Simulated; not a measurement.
# C₂H₁₁GeNSi: a spread of methods and bases, part 2 of 2

Gaussian basis; the settings change from run to run. The steps go on from the part before.

## (8) LC-wPBE/def2-SVPD

in.yaml reads:

```yaml
crystal:
  periodic: [false, false, false]
  atoms:
    - {symbol: C, position_ang: [-1.290837, 0.772094, 1.691961]}
    - {symbol: Si, position_ang: [0.102783, 0.294636, 0.542236]}
    - {symbol: C, position_ang: [1.077018, -1.113972, 1.297831]}
    - {symbol: N, position_ang: [-0.533027, -0.070090, -1.021050]}
    - {symbol: Ge, position_ang: [0.289431, 0.179396, -2.642297]}
    - {symbol: H, position_ang: [-1.997537, -0.054441, 1.813456]}
    - {symbol: H, position_ang: [-0.909109, 1.026392, 2.684409]}
    - {symbol: H, position_ang: [-1.840622, 1.632679, 1.305082]}
    - {symbol: H, position_ang: [1.030358, 1.444728, 0.336323]}
    - {symbol: H, position_ang: [1.901015, -1.413922, 0.645454]}
    - {symbol: H, position_ang: [0.441879, -1.990036, 1.458558]}
    - {symbol: H, position_ang: [1.500327, -0.825758, 2.264493]}
    - {symbol: H, position_ang: [-1.337050, -0.679925, -1.058599]}
    - {symbol: H, position_ang: [-0.794686, 0.420825, -3.708154]}
    - {symbol: H, position_ang: [1.129885, -1.046111, -3.064758]}
    - {symbol: H, position_ang: [1.207573, 1.400907, -2.500647]}
basis:
  gaussian: {orbitals: def2-SVPD}
hamiltonian: {xc: {name: LC-wPBE}}
```

Launch:

```console
> dft run in.yaml --threads 4 --pin off --events-out ev --progress --plain --max-ram 11315MiB
```

The log of the run, cut to the lines that bear on the results:

```text
Functional definition: LC-wPBE
  name "LC-wPBE"
  cite "Vydrov & Scuseria, J. Chem. Phys. 125, 234109 (2006) doi:10.1063/1.2409292"
  cite "Heyd & Scuseria, J. Chem. Phys. 120, 7274 (2004) doi:10.1063/1.1668634"
  cite "Ernzerhof & Perdew, J. Chem. Phys. 109, 3313 (1998) doi:10.1063/1.476928"
  cite "Perdew, Burke & Ernzerhof, Phys. Rev. Lett. 77, 3865 (1996) doi:10.1103/PhysRevLett.77.3865"
  parent pbe
[...]
1854 factors; their error is unknown
894 factors; integrals over basis functions are off by at most 8.6e-6 eV
[...]
mean field -68116.89033174 eV, -2503.2495484050 hartree, gradient 6.7e-5 eV, S^2 0.000000; 0 other end points of the search recorded, 0 dependent functions left out
reference -68116.89033175 eV, -2503.2495484054 hartree; 38, 38 occupied and 172, 172 virtual orbitals, 1854 factors
Total energy: -68116.89033175 eV, -2503.2495484054 hartree
```

It took 4.1 s on 4 threads of Arm Neoverse V1, shared host; peak memory 0.59 GiB.

## (9) B3LYP/def2-SVPD

Options: high accuracy.

Changes to in.yaml since step 8:

```diff
@@ -21,2 +21,4 @@
   gaussian: {orbitals: def2-SVPD}
-hamiltonian: {xc: {name: LC-wPBE}}
+hamiltonian: {xc: {name: B3LYP}}
+accuracy: high
+output: {forces: true}
```

The command is unchanged.

The log of the run, cut to the lines that bear on the results:

```text
Functional definition: B3LYP
  name "B3LYP"
  cite "Stephens, Devlin, Chabalowski & Frisch, J. Phys. Chem. 98, 11623 (1994) doi:10.1021/j100096a001"
  cite "Becke, Phys. Rev. A 38, 3098 (1988) doi:10.1103/PhysRevA.38.3098"
  cite "Lee, Yang & Parr, Phys. Rev. B 37, 785 (1988) doi:10.1103/PhysRevB.37.785"
  cite "Vosko, Wilk & Nusair, Can. J. Phys. 58, 1200 (1980) doi:10.1139/p80-159"
[...]
4249 factors; integrals over basis functions are off by at most 4.5e-9 eV
[...]
mean field -68130.67070500 eV, -2503.7559677814 hartree, gradient 5.3e-8 eV, S^2 0.000000; 0 other end points of the search recorded, 0 dependent functions left out
[...]
reference -68130.67076350 eV, -2503.7559699313 hartree; 38, 38 occupied and 172, 172 virtual orbitals, 4249 factors
Total energy: -68130.67076350 eV, -2503.7559699313 hartree
[...]
Atom 6 at    -0.909109     1.026392     2.684409 Å, force     0.073163     0.066758     0.238252 eV/Å
Atom 7 at    -1.840622     1.632679     1.305082 Å, force    -0.147137     0.208566    -0.074083 eV/Å
Atom 8 at     1.030358     1.444728     0.336323 Å, force     0.047582     0.052390     0.008576 eV/Å
Atom 9 at     1.901015    -1.413922     0.645454 Å, force     0.201799    -0.089163    -0.127760 eV/Å
Atom 10 at     0.441879    -1.990036     1.458558 Å, force    -0.130744    -0.217472     0.046990 eV/Å
Atom 11 at     1.500327    -0.825758     2.264493 Å, force     0.107317     0.053261     0.228006 eV/Å
Atom 12 at    -1.337050    -0.679925    -1.058599 Å, force    -0.231250    -0.134592    -0.016288 eV/Å
Atom 13 at    -0.794686     0.420825    -3.708154 Å, force    -0.029879     0.005130    -0.040965 eV/Å
Atom 14 at     1.129885    -1.046111    -3.064758 Å, force     0.034398    -0.040040    -0.019268 eV/Å
Atom 15 at     1.207573     1.400907    -2.500647 Å, force     0.031313     0.038325    -0.003849 eV/Å
Dipole moment:    -0.135137    -0.150868     0.051119 e Å
```

It took 20 s on 4 threads of Arm Neoverse V1, shared host; peak memory 1.6 GiB.

Largest force 0.506 eV/Å, dipole 1.00 D.

## (10) B3LYP/6-31G

This run has the search for lower states set to off.

Changes to in.yaml since step 9:

```diff
@@ -20,5 +20,5 @@
 basis:
-  gaussian: {orbitals: def2-SVPD}
+  gaussian: {orbitals: 6-31G}
 hamiltonian: {xc: {name: B3LYP}}
-accuracy: high
+scf: {lower_state_search: off}
 output: {forces: true}
```

The command is unchanged.

The log of the run:

```text
Functional definition: B3LYP
  name "B3LYP"
  cite "Stephens, Devlin, Chabalowski & Frisch, J. Phys. Chem. 98, 11623 (1994) doi:10.1021/j100096a001"
  cite "Becke, Phys. Rev. A 38, 3098 (1988) doi:10.1103/PhysRevA.38.3098"
  cite "Lee, Yang & Parr, Phys. Rev. B 37, 785 (1988) doi:10.1103/PhysRevB.37.785"
  cite "Vosko, Wilk & Nusair, Can. J. Phys. 58, 1200 (1980) doi:10.1139/p80-159"
  parameter a0 = 0.2
  parameter ax = 0.72
  parameter ac = 0.81
  exchange = (1 - a0 - ax)*slater_x + ax*b88_x + a0*exact_x
  correlation = (1 - ac)*vwn_rpa_c + ac*lyp_c
these checks for a lower state are left out or cut short: stability, starts, cluster_reference, orbital_swaps, neighbouring_geometries, increment
1129 factors; integrals over basis functions are off by at most 4.3e-4 eV
mean field evaluation 1: about -68116.8253 eV, gradient 7.9e1 eV
mean field evaluation 2: about -68097.8536 eV, gradient 1.1e2 eV
mean field evaluation 4: about -68130.2057 eV, gradient 6.1e0 eV
mean field evaluation 8: about -68130.4434 eV, gradient 1.8e-1 eV
mean field evaluation 16: about -68130.4436 eV, gradient 3.8e-5 eV
mean field -68130.44355115 eV, -2503.7476200315 hartree, gradient 1.7e-6 eV, S^2 0.000000; 0 other end points of the search recorded, 0 dependent functions left out
the calculation of the forces begins
reference -68130.44383342 eV, -2503.7476304048 hartree; 38, 38 occupied and 53, 53 virtual orbitals, 1129 factors
Total energy: -68130.44383342 eV, -2503.7476304048 hartree
Atom 0 at    -1.290837     0.772094     1.691961 Å, force    -0.484955     0.164538     0.425557 eV/Å
Atom 1 at     0.102783     0.294636     0.542236 Å, force     0.542517     0.648904     0.621572 eV/Å
Atom 2 at     1.077018    -1.113972     1.297831 Å, force     0.353528    -0.502987     0.272124 eV/Å
Atom 3 at    -0.533027    -0.070090    -1.021050 Å, force    -0.334797    -0.498084    -1.196217 eV/Å
Atom 4 at     0.289431     0.179396    -2.642297 Å, force    -0.015256     0.108505    -0.013592 eV/Å
Atom 5 at    -1.997537    -0.054441     1.813456 Å, force    -0.092369    -0.058987     0.026831 eV/Å
Atom 6 at    -0.909109     1.026392     2.684409 Å, force     0.014375     0.033500     0.100251 eV/Å
Atom 7 at    -1.840622     1.632679     1.305082 Å, force    -0.050542     0.067679    -0.022466 eV/Å
Atom 8 at     1.030358     1.444728     0.336323 Å, force     0.180560     0.221908    -0.022161 eV/Å
Atom 9 at     1.901015    -1.413922     0.645454 Å, force     0.079807    -0.047588    -0.041794 eV/Å
Atom 10 at     0.441879    -1.990036     1.458558 Å, force    -0.034388    -0.099853     0.022849 eV/Å
Atom 11 at     1.500327    -0.825758     2.264493 Å, force     0.045721     0.014711     0.089878 eV/Å
Atom 12 at    -1.337050    -0.679925    -1.058599 Å, force    -0.297664    -0.031527    -0.037550 eV/Å
Atom 13 at    -0.794686     0.420825    -3.708154 Å, force    -0.059212     0.002708    -0.111089 eV/Å
Atom 14 at     1.129885    -1.046111    -3.064758 Å, force     0.086920    -0.087848    -0.103285 eV/Å
Atom 15 at     1.207573     1.400907    -2.500647 Å, force     0.065755     0.064423    -0.010909 eV/Å
Dipole moment:    -0.122238    -0.178796     0.059313 e Å
Checks for a lower state left out: stability, starts, cluster_reference, orbital_swaps, neighbouring_geometries, increment
```

Wall time 1.9 s (4 threads of Arm Neoverse V1, shared host).

Largest force 1.338 eV/Å, dipole 1.08 D.

## (11) All runs side by side

```
              level  charge  multiplicity               geometry  functions  energy (eV)   time
  wB97X-V/def2-TZVP       0             3                 shaken        244   -68128.299   27 s
  wPBEh/aug-cc-pVDZ       0             1  relaxed, point charge        231   -68125.819   11 s
      B97M-V/6-31G*       0             1                relaxed        121   -68119.432    9 s
 B3LYP5/aug-cc-pVTZ       1             2                relaxed        500   -68129.249   59 s
revPBE/x2c-TZVPPall       0             1                relaxed        337   -68748.478    6 s
      PBEsol/6-31G*       0             1                 shaken        121   -68025.016  1.2 s
  LC-wPBE/def2-SVPD       0             1                relaxed        210   -68116.890  4.1 s
    B3LYP/def2-SVPD       0             1                relaxed        210   -68130.671   20 s
        B3LYP/6-31G       0             1                relaxed         91   -68130.444  1.9 s
```

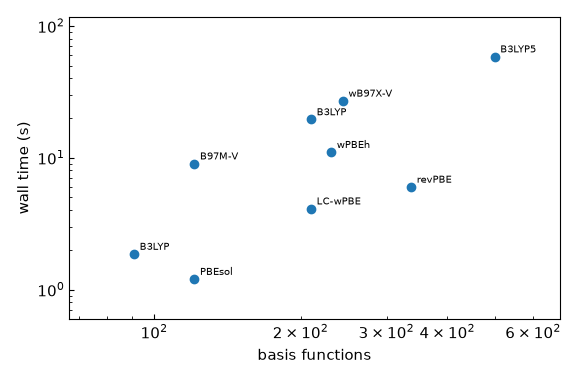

Wall time against the number of basis functions (shared host).

## (12) Results

This closing draws on all 2 parts.

```
                                         quantity                     value
                                             runs                         9
                                         quickest      PBEsol/6-31G*, 1.2 s
                                          slowest  B3LYP5/aug-cc-pVTZ, 59 s
spread of total energies, same state and geometry                  631.6 eV
                  dipole, same state and geometry            1.00 to 1.30 D
```

In words: B3LYP5/aug-cc-pVTZ took 49 times as long as PBEsol/6-31G*. The jobs differ in tasks and options as well as level. Total energies at one charge and spin differ by 632 eV between levels, so only differences within one level mean anything. Some of these runs are scalar-relativistic and others not, which shifts the totals of all-electron atoms past neon by several eV an atom and more; core potentials, where a basis has them, take the core out of the total altogether. At the PBE0-D4/def2-TZVP geometry and in the same state, the sound runs without point charges leave forces up to 1.34 eV/Å (B3LYP/6-31G), against 42.3 eV/Å where the atoms were moved. At that geometry and state the dipole changes by 29 % between the lowest and highest value.
